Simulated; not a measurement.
# CO on a Y(100) slab cut from the P6_3/mmc phase: a line through an energy map, part 2 of 4

Aim: follow the energy of CO on a Y(100) slab cut from the P6_3/mmc phase (8 atoms of substrate and one adsorbate in a 2 × 1 cell) along one coordinate, tilt of the C9-O10 axis from the surface normal, with the other held at height of C9 above the plane of Y7 = 2.58 Å.

DFT PBE, scalar-relativistic, plane waves, PAW. Earlier steps stand in the parts before.

### Step 5. Point (30°, 2.58 Å)

input.yaml

```yaml
crystal:
  lattice:
    - [7.3129608291, 0.0, 0.0]
    - [0.0, 5.6740148963, 0.0]
    - [0.0, 0.0, 21.9980757826]
  atoms:
    - { symbol: "Y", position: [0.0, 0.75, 0.1818340858] }
    - { symbol: "Y", position: [0.5, 0.75, 0.1818340858] }
    - { symbol: "Y", position: [0.25, 0.25, 0.2298171451] }
    - { symbol: "Y", position: [0.75, 0.25, 0.2298171451] }
    - { symbol: "Y", position: [0.25, 0.75, 0.3130925676] }
    - { symbol: "Y", position: [0.75, 0.75, 0.3130925676] }
    - { symbol: "Y", position: [0.0, 0.25, 0.3635806996] }
    - { symbol: "Y", position: [0.5, 0.25, 0.3635806996] }
    - { symbol: C, position: [0.5, 0.25, 0.4808636849] }
    - { symbol: O, position: [0.5429621171, 0.3359242343, 0.5265308369] }
basis:
  ecutwfc: 420
kpoints:
  mp_grid: { grid: [4, 5, 1] }
hamiltonian:
  xc: pbe
scf:
  occupations: { method: gaussian, width: 0.1 }
output:
  forces: true
  eigenvalues: true
  write_density: true
  write_potential: true
  elf: true
  volumetric_format: npy
efield:
  axis: 3
  dipole_correction: true
  ramp_width: 0.04
```

On the command line:

```console
> dft run input.yaml --threads 4 --pin off --max-ram 12288MiB --backend cpu --events-out ev --progress --plain --runs-dir out
```

What it wrote:

```text
[... 38 lines left out ...]
SCF 1 converged in 9 iterations: F = -31601.853653 eV  dr2 = 8.59e-8
WARN: The output density's exchange-correlation potential varies sharply where the density is thin. Do not read a vacuum level from v_tot or v_xc, or from such a field of the output density. On a cell that repeats whose density bears no net charge and no dipole along the vacuum's axis use v_es (v_loc + v_h of the components); under efield.dipole_correction with no amplitude use v_es + v_field, which holds any external_charges[].barrier, or the levels of the report's work_function block, which leave it out; under a non-zero efield.amplitude the vacuum is tilted and has no level; on a cell that repeats and bears such a dipole with no correction it is tilted too, and efield.dipole_correction with no amplitude gives each side of its ramp a level where efield: is served; in a cell that repeats whose density bears a net charge (total_charge, or a fill off its count) it is curved and has none; of a slab under crystal.periodic whose density bears no net charge use v_es, which has a level on each side, short of where the two are joined; of another it falls or rises all the way out and has none; of a slab beside external_charges read slab_vacuum_level instead, which it has where they leave it neutral. The grid or the basis barely resolves most such structure, and the values can differ between equally converged runs; as a rule a tighter scf.convergence.dr2_threshold does not remove it. Where the density itself ripples (under the LDA too) a higher basis.ecutwfc lessens it. The files hold the spikes' plane waves up to the density's cutoff. Files: v_tot_of_output_density and the like, and their columns of v_z.tsv (output.write_potential); v_xc_of_output_density and the like, and their columns of v_comp_z.tsv (output.write_potential_components). Measured: with its Gaussian average of σ = 0.25 Å subtracted twice, the exchange-correlation potential is over 0.1 eV at 480 of the grid points where the equally averaged density (valence and model cores) is under 1e-3 e/Å³, and 0.735 eV at the most among them, at an averaged density of 8.8e-4 e/Å³. The input density's (outcome.potential() and, of a run that writes arrays, v_tot and v_xc) is over 0.1 eV, so measured, at 479 points of its own thin density, 0.734 eV at the most. See output.write_potential in the manual, Limitations
SCF converged after 9 iterations
Free energy (F): -31601.853653 eV
Harris-Foulkes:  -31601.853653 eV  (|F-HF|=1.81e-8)
Internal energy: -31601.774705 eV  (E = F + TS)
E sigma→0 (E₀):  -31601.814179 eV
Entropy (-TS):   -0.078949 eV (-7.895 meV/atom)
Fermi energy:    0.492175 eV
Dipole field:    D = -0.028278 V/Å  (p = -0.142646 e·Å, saw-weighted, corrected)
Work function:   Φ+ = 3.8328 eV   Φ− = 3.2107 eV
Levels:          The Fermi level and band energies are counted from a zero that moves with the ramp; work functions are not
--- Per-component energies (eV) ---
  E_band       = -1874.860268
  E_kinetic    = 2685.505360
  E_local      = -40425.329300  (includes V_loc(G=0)·N_el)
  E_nonlocal   = 479.971433
  E_hartree    = 18792.958713
  E_xc         = -1496.105568
  E_vxc        = -1729.353159  (∫ρ·V_xc dr)
  E_paw        = -22859.678448  (= ΣΔE_a)
  E_vpaw       = -468.037673  (= ΣTr[D̂ρ^β])
  E_aug_tail   = 0.002456  (compensation charges beyond the density's cutoff)
  E_efield     = 0.002017  (sawtooth field / dipole correction)
  E_vefield    = -3.531856  (∫n·V_field dr)
  E_ewald      = 11220.898632
  E_smearing   = -0.078949  (= −TS)
  E_closure    = 0.000000  (closes the sum)
  Σ components = -31601.853653   (vs F -31601.853653, Δ=0.00e0)
--- Forces (eV/Å), atoms counted from 1 ---
  atom   1  Y      0.01036166     0.01440876    -0.13117790
  atom   2  Y     -0.00511796    -0.02284353    -0.13076566
  atom   3  Y     -0.04060215     0.00531445     0.11359348
  atom   4  Y      0.04626045     0.01110561     0.12204522
  atom   5  Y      0.01474801     0.00102698     0.00326168
  atom   6  Y     -0.00007757     0.03798029     0.00169749
  atom   7  Y     -0.00610340    -0.00351802     0.02352308
  atom   8  Y     -0.11725700    -0.22667599     0.31890055
  atom   9  C      0.53770498     0.90413627     0.26985564
  atom  10  O     -0.43995966    -0.72095968    -0.59108228
  max |Σ_I F_I| component: 1.49e-4 eV/Å
--- Band table (eV; the first three rows and the last of 11) ---
  k-point 0: bands = ["-42.7607", "-42.6655", "-42.6465", "-42.3170", "-42.1328", "-42.1201", "-42.0914", "-42.0751", "-24.4008", "-22.8378", "-22.7984", "-22.7744", "-22.7429", "-22.7386", "-22.7215", "-22.7086", "-22.6298", "-22.4728", "-22.4272", "-22.3900", "-22.2919", "-22.2506", "-22.2182", "-22.2103", "-22.1706", "-22.1608", "-22.1459", "-22.0538", "-22.0268", "-22.0060", "-21.9779", "-21.9173", "-21.8936", "-9.7567", "-7.2030", "-7.1471", "-5.7739", "-3.5040", "-2.0113", "-1.1000", "-0.7997", "-0.6427", "-0.5184", "-0.4941", "-0.1859", "-0.1525", "0.0946", "0.1634", "0.2427", "0.5469", "0.6056", "0.6371", "0.9446", "1.0235", "1.1883", "1.6501", "1.6613", "1.8070", "1.9143"]
  k-point 1: bands = ["-42.7605", "-42.6651", "-42.6465", "-42.3165", "-42.1297", "-42.1161", "-42.0956", "-42.0791", "-24.4008", "-22.8400", "-22.7934", "-22.7848", "-22.7520", "-22.7391", "-22.7198", "-22.7018", "-22.6482", "-22.4698", "-22.4348", "-22.3885", "-22.3062", "-22.2145", "-22.2025", "-22.1926", "-22.1874", "-22.1715", "-22.1319", "-22.0274", "-22.0226", "-22.0085", "-21.9835", "-21.9265", "-21.9183", "-9.7569", "-7.2037", "-7.1501", "-5.7664", "-3.2557", "-1.8829", "-1.0869", "-0.9710", "-0.7783", "-0.6676", "-0.5635", "-0.0571", "0.0450", "0.2559", "0.2715", "0.3785", "0.4116", "0.4791", "0.6958", "1.0186", "1.0607", "1.1702", "1.4468", "1.6799", "1.7883", "1.8467"]
  k-point 2: bands = ["-42.7602", "-42.6644", "-42.6465", "-42.3157", "-42.1217", "-42.1074", "-42.1044", "-42.0890", "-24.4007", "-22.8427", "-22.8004", "-22.7847", "-22.7656", "-22.7428", "-22.7309", "-22.6781", "-22.6732", "-22.4646", "-22.4325", "-22.3962", "-22.3153", "-22.2157", "-22.1902", "-22.1734", "-22.1620", "-22.1463", "-22.1316", "-22.0113", "-22.0005", "-21.9939", "-21.9929", "-21.9769", "-21.9437", "-9.7573", "-7.2052", "-7.1545", "-5.7547", "-2.5739", "-1.6765", "-1.4960", "-0.9884", "-0.8979", "-0.8591", "-0.7304", "-0.4094", "0.1437", "0.2529", "0.3902", "0.5096", "0.7440", "0.8036", "0.8450", "1.0994", "1.2059", "1.2266", "1.4268", "1.5986", "1.6117", "1.7537"]
  k-point 10: bands = ["-42.7601", "-42.6578", "-42.6532", "-42.3159", "-42.1150", "-42.1129", "-42.0986", "-42.0961", "-24.4007", "-22.8387", "-22.7835", "-22.7682", "-22.7657", "-22.7037", "-22.6750", "-22.6695", "-22.6207", "-22.6169", "-22.4230", "-22.3894", "-22.3868", "-22.1819", "-22.1776", "-22.1469", "-22.1448", "-22.1081", "-22.0963", "-22.0908", "-22.0797", "-21.9995", "-21.9926", "-21.9609", "-21.9580", "-9.7572", "-7.2056", "-7.1551", "-5.7502", "-1.8797", "-1.8110", "-1.1024", "-1.0281", "-0.7635", "-0.6731", "-0.2660", "-0.1512", "0.1091", "0.1349", "0.2431", "0.2461", "0.7396", "0.7679", "0.8373", "1.0229", "1.1000", "1.1401", "1.2219", "1.2568", "1.3695", "1.4492"]
```

It took 12 s on 4 threads of Intel Xeon Platinum 8488C (Sapphire Rapids), shared host; peak memory 1.7 GiB.

This gives work function 3.83 eV (top face), 3.21 eV (bottom face); dipole along +c -0.143 e·Å per cell.

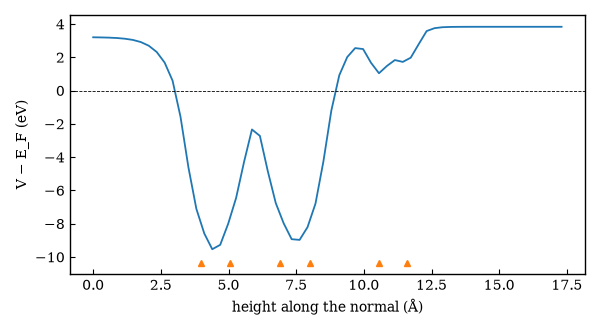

Plane-averaged electrostatic potential energy of an electron across the slab, counted from the Fermi level; triangles mark the atomic planes. The flat parts are the vacuum levels.

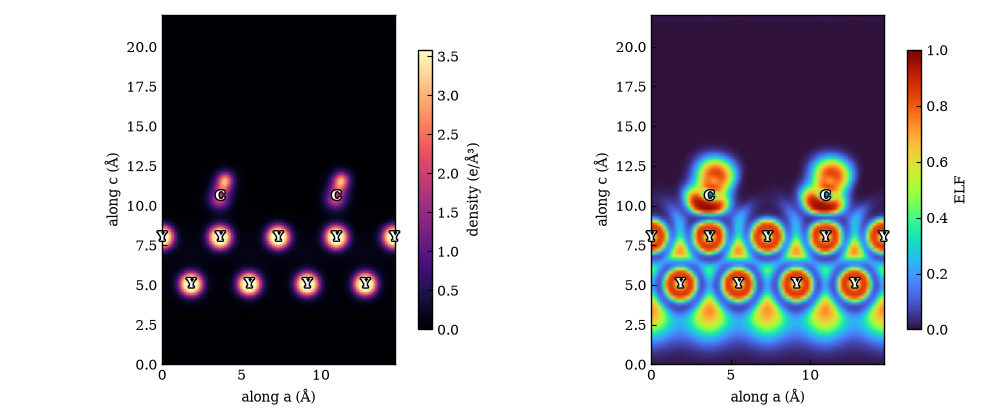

Density (left) and ELF (right) in a lattice plane of the grid's cell (edges 7.31 and 22.00 Å, at 0.250 of the third edge), which holds Y and C. Only atoms in the plane are labelled. Both are smooth fields of the valence electrons: close to the nuclei they are not physical.

Maxima of ELF outside the ion cores: 0.97 in the shell around C, 0.8 Å from C; 0.97 beside C, off the lines to its neighbours, 0.7 Å from C; 0.90 beside O, off the lines to its neighbours, 0.7 Å from O.

### Step 6. Changed: chi_scale 0.0, dr2_threshold 1.0e-05

Edit input.yaml of step 5 so:

```diff
@@ -24,2 +24,4 @@
   occupations: { method: gaussian, width: 0.1 }
+  initial_density: { chi_scale: 0.0 }
+  convergence: { dr2_threshold: 1.0e-05 }
 output:
@@ -27,6 +29,2 @@
   eigenvalues: true
-  write_density: true
-  write_potential: true
-  elf: true
-  volumetric_format: npy
 efield:
```

On the command line:

```console
> dft run input.yaml --threads 4 --pin off --max-ram 12288MiB --backend cpu --events-out ev --progress --plain --runs-dir out
```

What it wrote:

```text
Warning: scf.convergence.dr2_threshold = 1e-5 eV is looser than this run's default, which is 1e-7 eV or tighter. The error in the forces grows as the threshold's square root, so leave the key out unless less accurate forces are enough
Warning: RAYON_NUM_THREADS=4 ignored (pool sized by the plan → 4); use --threads N
Engine: dft, x86_64-unknown-linux-gnu
Pseudopotentials: kind: paw
Pseudopotential: Y, paw, valence charge 11, recommended cutoff 420 eV (normal), Y.paw
Pseudopotential: C, paw, valence charge 4, recommended cutoff 420 eV (normal), C.paw
Pseudopotential: O, paw, valence charge 6, recommended cutoff 420 eV (normal), O.paw
Functional definition: PBE
  parameter kappa = 0.804
  parameter beta = 0.06672455060314922
  exchange = pbe_x(kappa = kappa, mu = beta*pi^2/3)
  correlation = pbe_c(beta = beta)
Crystal: 10 atoms, lattice volume = 912.785 Å³
Basis set: ecut = 420 eV, 17867 PW (Γ), exchange–correlation on 100×80×300 points (8 copies of the dense FFT grid, shifted against one another)
Bands: 59, of which v1, the nominal top of the filled ones, is band 49 counted from 1 (48 counted from 0)
Symmetry: 1 space group operations
Space group: P1 (ITA 1), of the structure as read, at distance tolerance 9.7e-5 Å
k-points: 11 of 20 (time reversal used)
Non-local potential: Y, projectors of the file, l = 0: 3, l = 1: 2, l = 2: 2, l = 3: 1
Non-local potential: C, projectors of the file, l = 0: 2, l = 1: 2, l = 2: 1
Non-local potential: O, projectors of the file, l = 0: 2, l = 1: 2, l = 2: 1
PAW form: soft (Blöchl's): semilocal exchange-correlation on the pseudo side does not see the compensation charge
PAW one-centre angular grid: Y, 590 points (default); XC on 64 Gauss nodes
PAW one-centre angular grid: C, 110 points (default); XC on 64 Gauss nodes
PAW one-centre angular grid: O, 110 points (default); XC on 64 Gauss nodes
Initial density: superposition of atomic densities (chi_scale 0, normalization cell)
Initial wavefunctions: pseudopotential atomic-orbital guess
Functional: x = pbe(κ = 0.804, μ = 0.2195149727645171), c = pbe(β = 0.06672455060314922)
SCF iter   1: F=—  HF=-31608.016053 eV  |F-HF|=—  |Δ(HF+E_count)|=         —  Δρ=2.55e-2  dr2=3.54e1  ethr=3.10e-3  p=-0.019 e·Å  D=-3.75e-3 V/Å  ΔV_dip=0.08 eV  dr2_dipole=2.21e-2  V_vac-E_F(+/−)=6.03/5.95 eV  ⟨swp⟩=8.2  Hψ=2825  notcnv=0
efield: sawtooth ramp at fractional position 0.8342 (placed from the atoms, in the widest stretch of the axis that holds none; the zero of the levels goes with the place), width 0.0400; the density the first Hamiltonian is built on has a dipole p = -0.019 e·Å; the dipole correction subtracts the counter field D = -3.75e-3 V/Å, which shifts the + side's vacuum level by +0.08 eV against the − side's; the planar-averaged density in the ramp window peaks in size at 4.7e-7 e/Å³
preconditioner: auto → LDOS  [metal: Δε(μ)=0.019 eV  Ē_g=3.854 eV  σ=0.100 eV  W_gap=0.11  n_scr=102 (ndim 8)  ℏωp=7.0 eV  f_vac=0.564  D(μ)=8.95/eV (n_scr^D=32)  β→1.0]
SCF iter   2: F=—  HF=-31606.592832 eV  |F-HF|=—  |Δ(HF+E_count)|=    1.42e0  Δρ=3.09e-2  dr2=7.62e1  ethr=3.10e-3  p=-0.032 e·Å  D=-6.38e-3 V/Å  ΔV_dip=0.14 eV  dr2_dipole=6.81e0  V_vac-E_F(+/−)=2.08/1.94 eV  ⟨swp⟩=7.5  Hψ=2176  notcnv=0  defer=33  recentre
SCF iter   3: F=—  HF=-31602.631094 eV  |F-HF|=—  |Δ(HF+E_count)|=    3.96e0  Δρ=8.35e-3  dr2=6.22e0  ethr=3.10e-3  p=-0.051 e·Å  D=-1.01e-2 V/Å  ΔV_dip=0.22 eV  dr2_dipole=1.24e-2  V_vac-E_F(+/−)=4.67/4.45 eV  ⟨swp⟩=5.9  Hψ=2111  notcnv=0  defer=12
SCF iter   4: F=—  HF=-31601.959206 eV  |F-HF|=—  |Δ(HF+E_count)|=   6.72e-1  Δρ=7.33e-3  dr2=6.60e-1  ethr=3.10e-3  p=-0.178 e·Å  D=-3.52e-2 V/Å  ΔV_dip=0.77 eV  dr2_dipole=7.61e-2  V_vac-E_F(+/−)=3.95/3.17 eV  ⟨swp⟩=4.5  Hψ=1133  notcnv=0  defer=23
SCF iter   5: F=—  HF=-31601.855827 eV  |F-HF|=—  |Δ(HF+E_count)|=   1.03e-1  Δρ=1.54e-3  dr2=7.67e-2  ethr=6.73e-4  p=-0.142 e·Å  D=-2.81e-2 V/Å  ΔV_dip=0.62 eV  dr2_dipole=1.39e-2  V_vac-E_F(+/−)=3.94/3.32 eV  ⟨swp⟩=2.7  Hψ=1200  notcnv=0  defer=24
SCF iter   6: F=—  HF=-31601.856159 eV  |F-HF|=—  |Δ(HF+E_count)|=   3.32e-4  Δρ=7.67e-4  dr2=3.37e-2  ethr=7.82e-5  p=-0.141 e·Å  D=-2.80e-2 V/Å  ΔV_dip=0.62 eV  dr2_dipole=4.15e-3  V_vac-E_F(+/−)=3.90/3.29 eV  ⟨swp⟩=1.8  Hψ=746  notcnv=0  defer=22
SCF iter   7: F=—  HF=-31601.853989 eV  |F-HF|=—  |Δ(HF+E_count)|=   2.17e-3  Δρ=2.50e-4  dr2=1.58e-3  ethr=3.44e-5  p=-0.142 e·Å  D=-2.82e-2 V/Å  ΔV_dip=0.62 eV  dr2_dipole=5.77e-6  V_vac-E_F(+/−)=3.84/3.22 eV  ⟨swp⟩=1.9  Hψ=686  notcnv=0  defer=22
SCF iter   8: F=—  HF=-31601.853632 eV  |F-HF|=—  |Δ(HF+E_count)|=   3.56e-4  Δρ=8.25e-5  dr2=3.22e-4  ethr=1.61e-6  p=-0.143 e·Å  D=-2.83e-2 V/Å  ΔV_dip=0.62 eV  dr2_dipole=1.56e-5  V_vac-E_F(+/−)=3.83/3.21 eV  ⟨swp⟩=3.1  Hψ=957  notcnv=0  defer=22
SCF iter   9: F=—  HF=-31601.853654 eV  |F-HF|=—  |Δ(HF+E_count)|=   2.14e-5  Δρ=4.77e-5  dr2=7.66e-5  ethr=3.29e-7  p=-0.142 e·Å  D=-2.82e-2 V/Å  ΔV_dip=0.62 eV  dr2_dipole=1.86e-5  V_vac-E_F(+/−)=3.83/3.21 eV  ⟨swp⟩=2.1  Hψ=833  notcnv=0  defer=22
SCF iter  10: F=-31601.853650 eV  HF=-31601.853652 eV  |F-HF|=1.90e-6  |Δ(HF+E_count)|=   1.47e-6  Δρ=1.37e-5  dr2=5.29e-6  ethr=1.02e-8  p=-0.143 e·Å  D=-2.83e-2 V/Å  ΔV_dip=0.62 eV  dr2_dipole=1.85e-8  V_vac-E_F(+/−)=3.83/3.21 eV  ⟨swp⟩=24.2  Hψ=3933  notcnv=0
SCF 1 converged in 10 iterations: F = -31601.853650 eV  dr2 = 5.29e-6
SCF converged after 10 iterations
Free energy (F): -31601.853650 eV
Harris-Foulkes:  -31601.853652 eV  (|F-HF|=1.90e-6)
Internal energy: -31601.774720 eV  (E = F + TS)
E sigma→0 (E₀):  -31601.814185 eV
Entropy (-TS):   -0.078931 eV (-7.893 meV/atom)
Fermi energy:    0.492099 eV
Dipole field:    D = -0.028346 V/Å  (p = -0.142986 e·Å, saw-weighted, corrected)
Work function:   Φ+ = 3.8337 eV   Φ− = 3.2101 eV
Levels:          The Fermi level and band energies are counted from a zero that moves with the ramp; work functions are not
--- Per-component energies (eV) ---
  E_band       = -1874.870092
  E_kinetic    = 2685.503168
  E_local      = -40425.307667  (includes V_loc(G=0)·N_el)
  E_nonlocal   = 479.971603
  E_hartree    = 18792.938829
  E_xc         = -1496.104856
  E_vxc        = -1729.352228  (∫ρ·V_xc dr)
  E_paw        = -22859.678911  (= ΣΔE_a)
  E_vpaw       = -468.038037  (= ΣTr[D̂ρ^β])
  E_aug_tail   = 0.002456  (compensation charges beyond the density's cutoff)
  E_efield     = 0.002027  (sawtooth field / dipole correction)
  E_vefield    = -3.540276  (∫n·V_field dr)
  E_ewald      = 11220.898632
  E_smearing   = -0.078931  (= −TS)
  E_closure    = -0.000000  (closes the sum)
  Σ components = -31601.853650   (vs F -31601.853650, Δ=0.00e0)
--- Forces (eV/Å), atoms counted from 1 ---
  atom   1  Y      0.01038184     0.01432362    -0.13119555
  atom   2  Y     -0.00514016    -0.02293289    -0.13084559
  atom   3  Y     -0.04060900     0.00542455     0.11348495
  atom   4  Y      0.04627606     0.01122475     0.12194743
  atom   5  Y      0.01508304     0.00091066     0.00351445
  atom   6  Y     -0.00041333     0.03785871     0.00196197
  atom   7  Y     -0.00609563    -0.00343934     0.02335695
  atom   8  Y     -0.11724777    -0.22659160     0.31883831
  atom   9  C      0.53767729     0.90411039     0.26873576
  atom  10  O     -0.43970480    -0.72055619    -0.59031767
  max |Σ_I F_I| component: 5.19e-4 eV/Å
--- Band table (eV; the first three rows and the last of 11) ---
  k-point 0: bands = ["-42.7604", "-42.6651", "-42.6462", "-42.3174", "-42.1332", "-42.1205", "-42.0916", "-42.0752", "-24.4013", "-22.8376", "-22.7981", "-22.7740", "-22.7425", "-22.7383", "-22.7213", "-22.7083", "-22.6295", "-22.4724", "-22.4276", "-22.3904", "-22.2922", "-22.2509", "-22.2188", "-22.2103", "-22.1708", "-22.1611", "-22.1460", "-22.0541", "-22.0270", "-22.0066", "-21.9780", "-21.9176", "-21.8939", "-9.7570", "-7.2034", "-7.1475", "-5.7740", "-3.5041", "-2.0114", "-1.1000", "-0.7998", "-0.6427", "-0.5185", "-0.4942", "-0.1859", "-0.1527", "0.0945", "0.1633", "0.2426", "0.5468", "0.6055", "0.6371", "0.9445", "1.0236", "1.1880", "1.6501", "1.6612", "1.8070", "1.9142"]
  k-point 1: bands = ["-42.7602", "-42.6647", "-42.6461", "-42.3169", "-42.1302", "-42.1166", "-42.0958", "-42.0793", "-24.4013", "-22.8398", "-22.7931", "-22.7845", "-22.7517", "-22.7388", "-22.7195", "-22.7016", "-22.6479", "-22.4694", "-22.4352", "-22.3889", "-22.3064", "-22.2151", "-22.2028", "-22.1928", "-22.1875", "-22.1717", "-22.1321", "-22.0276", "-22.0229", "-22.0091", "-21.9835", "-21.9267", "-21.9186", "-9.7572", "-7.2041", "-7.1505", "-5.7665", "-3.2558", "-1.8829", "-1.0869", "-0.9711", "-0.7785", "-0.6677", "-0.5636", "-0.0571", "0.0449", "0.2559", "0.2713", "0.3784", "0.4116", "0.4789", "0.6957", "1.0184", "1.0607", "1.1701", "1.4466", "1.6800", "1.7883", "1.8466"]
  k-point 2: bands = ["-42.7599", "-42.6640", "-42.6461", "-42.3161", "-42.1223", "-42.1077", "-42.1047", "-42.0890", "-24.4012", "-22.8424", "-22.8001", "-22.7844", "-22.7653", "-22.7426", "-22.7305", "-22.6779", "-22.6730", "-22.4642", "-22.4329", "-22.3965", "-22.3155", "-22.2160", "-22.1906", "-22.1735", "-22.1620", "-22.1466", "-22.1320", "-22.0120", "-22.0008", "-21.9941", "-21.9928", "-21.9772", "-21.9439", "-9.7576", "-7.2056", "-7.1549", "-5.7548", "-2.5740", "-1.6766", "-1.4962", "-0.9884", "-0.8980", "-0.8593", "-0.7305", "-0.4095", "0.1436", "0.2529", "0.3901", "0.5097", "0.7439", "0.8034", "0.8449", "1.0992", "1.2057", "1.2266", "1.4267", "1.5985", "1.6117", "1.7536"]
  k-point 10: bands = ["-42.7598", "-42.6574", "-42.6528", "-42.3162", "-42.1156", "-42.1134", "-42.0987", "-42.0960", "-24.4012", "-22.8385", "-22.7833", "-22.7679", "-22.7654", "-22.7035", "-22.6747", "-22.6692", "-22.6204", "-22.6165", "-22.4234", "-22.3897", "-22.3871", "-22.1821", "-22.1777", "-22.1473", "-22.1451", "-22.1088", "-22.0962", "-22.0913", "-22.0798", "-21.9998", "-21.9929", "-21.9611", "-21.9582", "-9.7575", "-7.2060", "-7.1555", "-5.7503", "-1.8798", "-1.8110", "-1.1025", "-1.0282", "-0.7636", "-0.6732", "-0.2661", "-0.1513", "0.1090", "0.1348", "0.2430", "0.2460", "0.7395", "0.7677", "0.8372", "1.0229", "1.0999", "1.1400", "1.2219", "1.2569", "1.3695", "1.4492"]
```

Run time: 11 s. Hardware: 4 threads of Intel Xeon Platinum 8488C (Sapphire Rapids), shared host; peak memory 1.7 GiB.

| run | ending | energy change | gap (eV) | force (eV/Å) | cycles | time |
| --- | --- | --- | --- | --- | --- | --- |
| step 5 | converged | 0 | 0.00 | 1.09 | 9 | 12 s |
| variant | converged | 0.0 meV/atom | 0.00 | 1.09 | 10 | 11 s |

With the changed start and convergence setting the energy agrees within 0.5 meV/atom.

(Continued in part 3 of 4.)
